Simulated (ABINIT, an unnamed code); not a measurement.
# A GW chain in ABINIT: Ag3SI (Pm-3m), part 2 of 3

Wanted: ground state, empty states, screening and self-energy for Ag3SI (Pm-3m).

ABINIT 10.8.3; PBEsol and many-body steps on it, plane waves. Known limits of the many-body steps: not at the basis limit; d shell near the gap, gap tends to lie low; no spin-orbit coupling; coarse k mesh.

So far. Step 2 (Ground state): The gap is indirect, with the least direct gap 0.23 eV higher.

### 3. Bands along the symmetry lines

Level of this step: DFT, PBEsol, plane waves, norm-conserving pseudopotentials (ABINIT).

The cheap functional maps the bands first; the places of the edges decide which points the dearer methods must see.

Input file run.abi:

```
acell 3*1.0 Angstrom
rprim 
  4.890000000000 0.000000000000 0.000000000000
  0.000000000000 4.890000000000 0.000000000000
  0.000000000000 0.000000000000 4.890000000000
ntypat 3
znucl 47 16 53
natom 5
typat 1 1 1 2 3
xred 
  0.500000000000 0.500000000000 0.000000000000
  0.000000000000 0.500000000000 0.500000000000
  0.500000000000 0.000000000000 0.500000000000
  0.500000000000 0.500000000000 0.500000000000
  0.000000000000 0.000000000000 0.000000000000
pp_dirpath "pseudos"
pseudos "Ag.upf, S.upf, I.upf"
ecut 37
iscf -2
irdden 1
kptopt 0
nkpt 50
kpt 
  0.00000000 0.00000000 0.00000000
  0.00000000 0.06250000 0.00000000
  0.00000000 0.12500000 0.00000000
  0.00000000 0.18750000 0.00000000
  0.00000000 0.25000000 0.00000000
  0.00000000 0.31250000 0.00000000
  0.00000000 0.37500000 0.00000000
  0.00000000 0.43750000 0.00000000
  0.00000000 0.50000000 0.00000000
  0.06250000 0.50000000 0.00000000
  0.12500000 0.50000000 0.00000000
  0.18750000 0.50000000 0.00000000
  0.25000000 0.50000000 0.00000000
  0.31250000 0.50000000 0.00000000
  0.37500000 0.50000000 0.00000000
  0.43750000 0.50000000 0.00000000
  0.50000000 0.50000000 0.00000000
  0.43750000 0.43750000 0.00000000
  0.37500000 0.37500000 0.00000000
  0.31250000 0.31250000 0.00000000
  0.25000000 0.25000000 0.00000000
  0.18750000 0.18750000 0.00000000
  0.12500000 0.12500000 0.00000000
  0.06250000 0.06250000 0.00000000
  0.00000000 0.00000000 0.00000000
  0.06250000 0.06250000 0.06250000
  0.12500000 0.12500000 0.12500000
  0.18750000 0.18750000 0.18750000
  0.25000000 0.25000000 0.25000000
  0.31250000 0.31250000 0.31250000
  0.37500000 0.37500000 0.37500000
  0.43750000 0.43750000 0.43750000
  0.50000000 0.50000000 0.50000000
  0.43750000 0.50000000 0.43750000
  0.37500000 0.50000000 0.37500000
  0.31250000 0.50000000 0.31250000
  0.25000000 0.50000000 0.25000000
  0.18750000 0.50000000 0.18750000
  0.12500000 0.50000000 0.12500000
  0.06250000 0.50000000 0.06250000
  0.00000000 0.50000000 0.00000000
  0.50000000 0.50000000 0.50000000
  0.50000000 0.50000000 0.43750000
  0.50000000 0.50000000 0.37500000
  0.50000000 0.50000000 0.31250000
  0.50000000 0.50000000 0.25000000
  0.50000000 0.50000000 0.18750000
  0.50000000 0.50000000 0.12500000
  0.50000000 0.50000000 0.06250000
  0.50000000 0.50000000 0.00000000
istwfk *1
nband 42
nbdbuf 2
tolwfr 1e-08
nstep 40
prtwf 0
prtvol 0
indata_prefix "in"
outdata_prefix "out"
tmpdata_prefix "tmp"
```

The run is started by

```console
> OMP_NUM_THREADS=1 mpirun -n 4 abinit run.abi > log
```

Numbers of over 12 decimals in the logs are rounded to 6 here.

The program printed:

```text
.Version 10.8.3 of ABINIT. v10.8.2 released Aug 2026.

 Symmetries : space group Pm -3 m (#221); Bravais cP (primitive cubic)
[... echo of the input left out ...]
== DATASET  1 ==================================================================
-   mpi_nproc: 4, omp_nthreads: 1 (-1 if OMP is not activated)

--- !DatasetInfo
iteration_state: {dtset: 1, }
dimensions: {natom: 5, nkpt: 50, mband: 42, nsppol: 1, nspinor: 1, nspden: 1, mpw: 8518, }
cutoff_energies: {ecut:  37.0, pawecutdg:  -1.0, }
electrons: {nelect:   7.00000000E+01, charge:   0.00000000E+00, occopt:   1.00000000E+00, tsmear:   1.00000000E-02, }

 Real(R)+Recip(G) space primitive vectors, cartesian coordinates (Bohr,Bohr^-1):
 R(1)=  9.2407608  0.0000000  0.0000000  G(1)=  0.1082162  0.0000000  0.0000000
 R(2)=  0.0000000  9.2407608  0.0000000  G(2)=  0.0000000  0.1082162  0.0000000
 R(3)=  0.0000000  0.0000000  9.2407608  G(3)=  0.0000000  0.0000000  0.1082162
 Unit cell volume ucvol=  7.8908389E+02 bohr^3
 Angles (23,13,12)=  9.00000000E+01  9.00000000E+01  9.00000000E+01 degrees

 getcut: wavevector=  0.0000  0.0000  0.0000  ngfft=  54  54  54
         ecut(hartree)=     37.000   => boxcut(ratio)=   2.13413

--- Pseudopotential description ------------------------------------------------
- Ag Generated using ONCVPSP code by D. R. Hamann
- 47.00000  19.00000  180301                  znucl, zion, pspdat
12 -116133 2 -1 1538                          pspcod,pspxc,lmax,lloc,mmax
     nproj     2     2     2
  pspatm : epsatm=   27.64581140
         --- l  ekb(1:nproj) -->
             0    9.559407   -0.398585
             1    3.418858   -0.136622
             2   -1.644397   -0.401551
 pspatm: atomic psp has been read  and splines computed

- S Generated using ONCVPSP code by D. R. Hamann
- 16.00000   6.00000  180301                  znucl, zion, pspdat
12 -116133 2 -1 1146                          pspcod,pspxc,lmax,lloc,mmax
     nproj     2     2     2
  pspatm : epsatm=    8.71840686
         --- l  ekb(1:nproj) -->
[...]
pspatm: atomic psp has been read  and splines computed

- I Generated using ONCVPSP code by D. R. Hamann
- 53.00000   7.00000  180301                  znucl, zion, pspdat
12 -116133 2 -1 1182                          pspcod,pspxc,lmax,lloc,mmax
     nproj     2     2     2
  pspatm : epsatm=   18.14238455
         --- l  ekb(1:nproj) -->
[...]
pspatm: atomic psp has been read  and splines computed

--------------------------------------------------------------------------------

================================================================================
 prteigrs : about to open file out_EIG
 Non-SCF case, kpt    1 (  0.00000  0.00000  0.00000), residuals and eigenvalues=
  2.81E-09  2.44E-09  7.09E-09  2.63E-09  4.13E-09  8.92E-09  3.89E-09  3.31E-09
  9.80E-09  2.60E-09  5.02E-09  6.70E-09  2.46E-09  3.11E-09  3.94E-09  4.94E-09
[...]
Non-SCF case, kpt   49 (  0.50000  0.50000  0.06250), residuals and eigenvalues=
[...]
Non-SCF case, kpt   50 (  0.50000  0.50000  0.00000), residuals and eigenvalues=
[...]
1.1590E-01  1.5756E-01  1.8370E-01  2.1113E-01  2.1113E-01  2.4437E-01
  2.7948E-01  3.7740E-01  3.7740E-01  4.4928E-01  4.4928E-01  4.9339E-01

--- !ResultsGS
iteration_state: {dtset: 1, }
comment   : Summary of ground state results
lattice_vectors:
- [  9.2407608,   0.0000000,   0.0000000, ]
- [  0.0000000,   9.2407608,   0.0000000, ]
- [  0.0000000,   0.0000000,   9.2407608, ]
lattice_lengths: [   9.24076,    9.24076,    9.24076, ]
lattice_angles: [ 90.000,  90.000,  90.000, ] # degrees, (23, 13, 12)
lattice_volume:   7.8908389E+02
convergence: {deltae:  0.000E+00, res2:  0.000E+00, residm:  9.998E-09, diffor:  0.000E+00, }
etotal    :  -4.88658637E+02
entropy   :   0.00000000E+00
fermie    :   2.11133888E-01
cartesian_stress_tensor: null
pressure_GPa: null
xred      :
- [  5.0000E-01,   5.0000E-01,   0.0000E+00, Ag]
- [  0.0000E+00,   5.0000E-01,   5.0000E-01, Ag]
- [  5.0000E-01,   0.0000E+00,   5.0000E-01, Ag]
- [  5.0000E-01,   5.0000E-01,   5.0000E-01,  S]
- [  0.0000E+00,   0.0000E+00,   0.0000E+00,  I]
cartesian_forces: null
force_length_stats: {min: null, max: null, mean: null, }

 Integrated electronic density in atomic spheres:
 ------------------------------------------------
 Atom  Sphere_radius  Integrated_density
[...]
================================================================================

 ----iterations are completed or convergence reached----

 Mean square residual over all n,k,spin=   58.142E-10; max=  99.982E-10
 reduced coordinates (array xred) for    5 atoms
[...]
0.500000000000      0.500000000000      0.500000000000
       0.000000000000      0.000000000000      0.000000000000

 cartesian coordinates (angstrom) at end:
    1      2.445000     2.445000     0.000000
    2      0.000000     2.445000     2.445000
    3      2.445000     0.000000     2.445000
    4      2.445000     2.445000     2.445000
    5      0.000000     0.000000     0.000000
 length scales=  1.889726125908  1.889726125908  1.889726125908 bohr
              =  1.000000000000  1.000000000000  1.000000000000 angstroms
 prteigrs : about to open file out_EIG
 Eigenvalues (hartree) for nkpt=  50  k points:
 kpt#   1, nband= 42, wtk=  1.00000, kpt=  0.0000  0.0000  0.0000 (reduced coord)
[...]
kpt#   2, nband= 42, wtk=  1.00000, kpt=  0.0000  0.0625  0.0000 (reduced coord)
[...]
kpt#   3, nband= 42, wtk=  1.00000, kpt=  0.0000  0.1250  0.0000 (reduced coord)
[...]
kpt#  49, nband= 42, wtk=  1.00000, kpt=  0.5000  0.5000  0.0625 (reduced coord)
[...]
0.44863    0.49271
 kpt#  50, nband= 42, wtk=  1.00000, kpt=  0.5000  0.5000  0.0000 (reduced coord)
[...]
0.08765    0.08925    0.09069    0.09152    0.09654    0.11590    0.11590    0.15756
   0.18370    0.21113    0.21113    0.24437    0.27948    0.37740    0.37740    0.44928
   0.44928    0.49339

== END DATASET(S) ==============================================================
================================================================================

 -outvars: echo values of variables after computation  --------
            nband          42
             nkpt          50
          spgroup         221
 [... the other variables as echoed above ...]

 Calculation completed.
```

This step gave:

```yaml
gap: 0.6743 eV
k_of_the_valence_top: 0.5, 0.5, 0
k_of_the_conduction_bottom: 0, 0, 0
least_direct_gap: 0.9045 eV
```

The gap is 0.674 eV, as in the run before at this level.

Electronic bands along the path, in eV, zero at the top of the highest filled band:

| point | band 32 | band 33 | band 34 | band 35 | band 36 | band 37 | band 38 | band 39 |
| --- | --- | --- | --- | --- | --- | --- | --- | --- |
| Γ | -2.85 | -1.69 | -1.69 | -1.69 | 0.67 | 1.96 | 1.96 | 7.60 |
| X | -2.11 | -1.74 | -1.24 | -1.24 | 2.54 | 3.25 | 4.29 | 4.40 |
| M | -1.46 | -0.75 | 0.00 | 0.00 | 0.90 | 1.86 | 4.52 | 4.52 |
| Γ | -2.85 | -1.69 | -1.69 | -1.69 | 0.67 | 1.96 | 1.96 | 7.60 |
| R | -2.92 | -1.07 | -1.07 | -1.07 | 4.89 | 4.89 | 4.89 | 5.29 |
| X | -2.11 | -1.74 | -1.24 | -1.24 | 2.54 | 3.25 | 4.29 | 4.40 |
| jump to R | -2.92 | -1.07 | -1.07 | -1.07 | 4.89 | 4.89 | 4.89 | 5.29 |
| M | -1.46 | -0.75 | 0.00 | 0.00 | 0.90 | 1.86 | 4.52 | 4.52 |

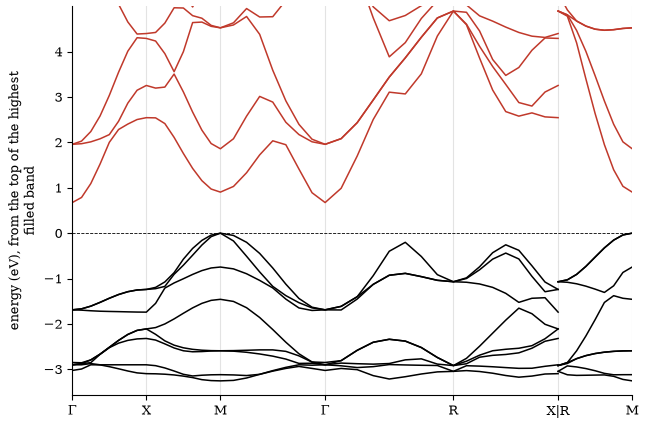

Electronic bands along the path; lines of filled and empty bands in two colours.

### 4. Empty states on the mesh, 2×2×2 mesh, 100 bands

The sums over transitions need many empty states on a uniform mesh; this step solves for them.

Input file run.abi:

```
acell 3*1.0 Angstrom
rprim 
  4.890000000000 0.000000000000 0.000000000000
  0.000000000000 4.890000000000 0.000000000000
  0.000000000000 0.000000000000 4.890000000000
ntypat 3
znucl 47 16 53
natom 5
typat 1 1 1 2 3
xred 
  0.500000000000 0.500000000000 0.000000000000
  0.000000000000 0.500000000000 0.500000000000
  0.500000000000 0.000000000000 0.500000000000
  0.500000000000 0.500000000000 0.500000000000
  0.000000000000 0.000000000000 0.000000000000
pp_dirpath "pseudos"
pseudos "Ag.upf, S.upf, I.upf"
ecut 37
ngkpt 2 2 2
nshiftk 1
shiftk 0 0 0
kptopt 1
chksymbreak 0
iscf -2
irdden 1
istwfk *1
nband 100
nbdbuf 8
tolwfr 1e-09
nstep 60
prtvol 0
indata_prefix "in"
outdata_prefix "out"
tmpdata_prefix "tmp"
```

The program printed:

```text
.Version 10.8.3 of ABINIT. v10.8.2 released Aug 2026.

 Symmetries : space group Pm -3 m (#221); Bravais cP (primitive cubic)
[... echo of the input left out ...]
== DATASET  1 ==================================================================
-   mpi_nproc: 4, omp_nthreads: 1 (-1 if OMP is not activated)

--- !DatasetInfo
iteration_state: {dtset: 1, }
dimensions: {natom: 5, nkpt: 4, mband: 100, nsppol: 1, nspinor: 1, nspden: 1, mpw: 8480, }
cutoff_energies: {ecut:  37.0, pawecutdg:  -1.0, }
electrons: {nelect:   7.00000000E+01, charge:   0.00000000E+00, occopt:   1.00000000E+00, tsmear:   1.00000000E-02, }

 Real(R)+Recip(G) space primitive vectors, cartesian coordinates (Bohr,Bohr^-1):
 R(1)=  9.2407608  0.0000000  0.0000000  G(1)=  0.1082162  0.0000000  0.0000000
 R(2)=  0.0000000  9.2407608  0.0000000  G(2)=  0.0000000  0.1082162  0.0000000
 R(3)=  0.0000000  0.0000000  9.2407608  G(3)=  0.0000000  0.0000000  0.1082162
 Unit cell volume ucvol=  7.8908389E+02 bohr^3
 Angles (23,13,12)=  9.00000000E+01  9.00000000E+01  9.00000000E+01 degrees

 getcut: wavevector=  0.0000  0.0000  0.0000  ngfft=  54  54  54
         ecut(hartree)=     37.000   => boxcut(ratio)=   2.13413

--- Pseudopotential description ------------------------------------------------
- Ag Generated using ONCVPSP code by D. R. Hamann
- 47.00000  19.00000  180301                  znucl, zion, pspdat
12 -116133 2 -1 1538                          pspcod,pspxc,lmax,lloc,mmax
     nproj     2     2     2
  pspatm : epsatm=   27.64581140
         --- l  ekb(1:nproj) -->
             0    9.559407   -0.398585
             1    3.418858   -0.136622
             2   -1.644397   -0.401551
 pspatm: atomic psp has been read  and splines computed

- S Generated using ONCVPSP code by D. R. Hamann
- 16.00000   6.00000  180301                  znucl, zion, pspdat
12 -116133 2 -1 1146                          pspcod,pspxc,lmax,lloc,mmax
     nproj     2     2     2
  pspatm : epsatm=    8.71840686
         --- l  ekb(1:nproj) -->
[...]
pspatm: atomic psp has been read  and splines computed

- I Generated using ONCVPSP code by D. R. Hamann
- 53.00000   7.00000  180301                  znucl, zion, pspdat
12 -116133 2 -1 1182                          pspcod,pspxc,lmax,lloc,mmax
     nproj     2     2     2
  pspatm : epsatm=   18.14238455
         --- l  ekb(1:nproj) -->
[...]
pspatm: atomic psp has been read  and splines computed

--------------------------------------------------------------------------------

================================================================================
 prteigrs : about to open file out_EIG
 Non-SCF case, kpt    1 (  0.00000  0.00000  0.00000), residuals and eigenvalues=
  2.29E-10  2.39E-10  7.54E-10  2.10E-10  2.82E-10  6.50E-10  2.48E-10  3.50E-10
  6.74E-10  1.41E-10  2.86E-10  9.79E-10  7.33E-10  7.62E-10  2.97E-10  4.91E-10
  7.20E-10  1.87E-10  3.07E-10  5.49E-10  2.78E-10  6.09E-10  2.07E-10  5.24E-10
[...]
1.81E-07  2.55E-07  5.83E-06  6.67E-06
 -3.1318E+00 -3.1318E+00 -3.1318E+00 -1.7942E+00 -1.7942E+00 -1.7942E+00
 -1.7904E+00 -1.7904E+00 -1.7904E+00 -1.7903E+00 -1.7903E+00 -1.7903E+00
 -2.9893E-01 -2.3557E-01  5.3029E-02  5.3029E-02  5.3029E-02  6.6265E-02
[...]
1.2223E+00  1.2397E+00  1.2397E+00  1.2397E+00  1.2815E+00  1.2815E+00
  1.2815E+00  1.3060E+00  1.3060E+00  1.3191E+00  1.3191E+00  1.3617E+00
  1.3617E+00  1.3617E+00  1.3629E+00  1.4310E+00
 prteigrs : prtvol=0 or 1, do not print more k-points.

--- !ResultsGS
iteration_state: {dtset: 1, }
comment   : Summary of ground state results
lattice_vectors:
- [  9.2407608,   0.0000000,   0.0000000, ]
- [  0.0000000,   9.2407608,   0.0000000, ]
- [  0.0000000,   0.0000000,   9.2407608, ]
lattice_lengths: [   9.24076,    9.24076,    9.24076, ]
lattice_angles: [ 90.000,  90.000,  90.000, ] # degrees, (23, 13, 12)
lattice_volume:   7.8908389E+02
convergence: {deltae:  0.000E+00, res2:  0.000E+00, residm:  9.957E-10, diffor:  0.000E+00, }
etotal    :  -4.88658637E+02
entropy   :   0.00000000E+00
fermie    :   2.11133888E-01
cartesian_stress_tensor: null
pressure_GPa: null
xred      :
- [  5.0000E-01,   5.0000E-01,   0.0000E+00, Ag]
- [  0.0000E+00,   5.0000E-01,   5.0000E-01, Ag]
- [  5.0000E-01,   0.0000E+00,   5.0000E-01, Ag]
- [  5.0000E-01,   5.0000E-01,   5.0000E-01,  S]
- [  0.0000E+00,   0.0000E+00,   0.0000E+00,  I]
cartesian_forces: null
force_length_stats: {min: null, max: null, mean: null, }

 Integrated electronic density in atomic spheres:
 ------------------------------------------------
 Atom  Sphere_radius  Integrated_density
[...]
================================================================================

 ----iterations are completed or convergence reached----

 Mean square residual over all n,k,spin=   50.949E-11; max=  99.573E-11
 reduced coordinates (array xred) for    5 atoms
[...]
0.500000000000      0.500000000000      0.500000000000
       0.000000000000      0.000000000000      0.000000000000

 cartesian coordinates (angstrom) at end:
    1      2.445000     2.445000     0.000000
[...]
5      0.000000     0.000000     0.000000
 length scales=  1.889726125908  1.889726125908  1.889726125908 bohr
              =  1.000000000000  1.000000000000  1.000000000000 angstroms
 prteigrs : about to open file out_EIG
 Eigenvalues (hartree) for nkpt=   4  k points:
 kpt#   1, nband=100, wtk=  0.12500, kpt=  0.0000  0.0000  0.0000 (reduced coord)
[...]
1.18895    1.18895    1.18895    1.21848    1.22234    1.23970    1.23970    1.23970
   1.28152    1.28152    1.28152    1.30602    1.30602    1.31910    1.31910    1.36168
   1.36168    1.36168    1.36290    1.43099
 prteigrs : prtvol=0 or 1, do not print more k-points.

== END DATASET(S) ==============================================================
================================================================================

 -outvars: echo values of variables after computation  --------
            nband         100
             nkpt           4
          spgroup         221
 [... the other variables as echoed above ...]

 Calculation completed.
```

Numbers from this step:

```
gap                                                           : 0.6743 eV
k of the valence top                                          : 0.5, 0.5, 0
k of the conduction bottom                                    : 0, 0, 0
least direct gap                                              : 0.9045 eV
k points computed                                             : 4
lowest point of the top converged band, above the valence top : 29.79 eV
```

On this mesh the gap is 0.674 eV.

### 5. Screening, 2×2×2 mesh, 92 bands, screening to 98 eV

The RPA dielectric matrix is built and inverted for each q.

This step: RPA screening on PBEsol, plane waves, norm-conserving pseudopotentials.

Edit run.abi of step 4 so:

```diff
@@ -23,10 +23,11 @@
 chksymbreak 0
-iscf -2
-irdden 1
 istwfk *1
-nband 100
-nbdbuf 8
-tolwfr 1e-09
-nstep 60
-prtvol 0
+occopt 1
+irdwfk 1
+optdriver 3
+nband 92
+ecuteps 3.6
+inclvkb 2
+awtr 1
+symchi 1
 indata_prefix "in"
```

The program printed:

```text
.Version 10.8.3 of ABINIT. v10.8.2 released Aug 2026.

 Symmetries : space group Pm -3 m (#221); Bravais cP (primitive cubic)
[... echo of the input left out ...]
== DATASET  1 ==================================================================
-   mpi_nproc: 4, omp_nthreads: 1 (-1 if OMP is not activated)

--- !DatasetInfo
iteration_state: {dtset: 1, }
dimensions: {natom: 5, nkpt: 4, mband: 92, nsppol: 1, nspinor: 1, nspden: 1, mpw: 8480, }
cutoff_energies: {ecut:  37.0, pawecutdg:  -1.0, }
electrons: {nelect:   7.00000000E+01, charge:   0.00000000E+00, occopt:   1.00000000E+00, tsmear:   1.00000000E-02, }

 SCREENING: Calculation of the susceptibility and dielectric matrices

 Based on a program developped by R.W. Godby, V. Olevano, G. Onida, and L. Reining.
 Incorporated in ABINIT by V. Olevano, G.-M. Rignanese, and M. Torrent.
.Using double precision arithmetic ; gwpc =  8

[... cell and pseudopotentials left out ...]
--------------------------------------------------------------------------------

 ==== K-mesh for the wavefunctions ====
 Number of points in the irreducible wedge :     4
[... list of points left out ...]
 Together with 48 symmetry operations and time-reversal symmetry
 yields     8 points in the full Brillouin Zone.

 ==== Q-mesh for the screening function ====
 Number of points in the irreducible wedge :     4
[... list of points left out ...]
 Together with 48 symmetry operations and time-reversal symmetry
 yields     8 points in the full Brillouin Zone.

 setmesh: FFT mesh size selected  =    36x   36x   36
          total number of points  =        46656

 vcoul_init : cutoff-mode = AUXILIARY_FUNCTION
 q-points for optical limit:   1
     1)      0.000010    0.000020    0.000030

- screening: taking advantage of time-reversal symmetry
- Maximum band index for partially occupied states nbvw = 35
- Remaining bands to be divided among processors   nbcw = 57
- Number of bands treated by each node ~14

 Number of electrons calculated from density =   70.0000; Expected =   70.0000
 average of density, n =  0.088710
 r_s =    1.3910
 omega_plasma =   28.7305 [eV]

 calculating chi0 at frequencies [eV] :
  1    0.000000E+00    0.000000E+00
  2    0.000000E+00    2.873049E+01

--------------------------------------------------------------------------------
  q-point number  1        q = ( 0.000000, 0.000000, 0.000000) [r.l.u.]
--------------------------------------------------------------------------------
[... chi0 elements left out ...]
 For q-point:  0.000010 0.000020 0.000030
  dielectric constant =  22.4360
  dielectric constant without local fields =  24.0198

  Average fulfillment of the sum rule on Im[epsilon] for q-point    1 :     31.59  [%]
[... wings left out ...]
  q-point number  2        q = ( 0.500000, 0.000000, 0.000000) [r.l.u.]
--------------------------------------------------------------------------------
[... chi0 elements left out ...]
  Average fulfillment of the sum rule on Im[epsilon] for q-point    2 :     38.36  [%]

 [... 2 further q-points ...]
```

This step gave:

- ε∞ with local fields, on this mesh, along the program's q direction: 22.44
- the same without local fields: 24.02
- plasma frequency: 28.73 eV
- plane waves in the screening matrix: 251

Local fields lower ε∞ by 7 %. On a Γ-centred mesh this coarse the value itself is usually too large, while a short band sum pulls it down.

(Continued in part 3 of 3.)

[Paths, hosts, dates, memory and timing lines, banners, echoed tables and standing remarks are left out of the program output.]

[Logs are printed without paths, hosts, clocks, repeated set-up lines and the standing remarks that a program may print on its own settings, such as how far it seeks lower states.]

[Runs of the session that timed out or met a known fault of the program may be left out.]

[Hosts, paths, dates, database ids (printed as entryN), source tags and the programs' standing remarks are cut or masked in the printed files.]

[G0W0 gaps are taken among the corrected bands and points alone; a level outside them can change the order at an edge.]

[Where the unnamed code stands beside ABINIT at settings called matched, ABINIT's density can come from a denser mesh and the files from another edition; pairs whose starting gaps differed by over 0.03 eV were left out, so agreement reads better than it is.]
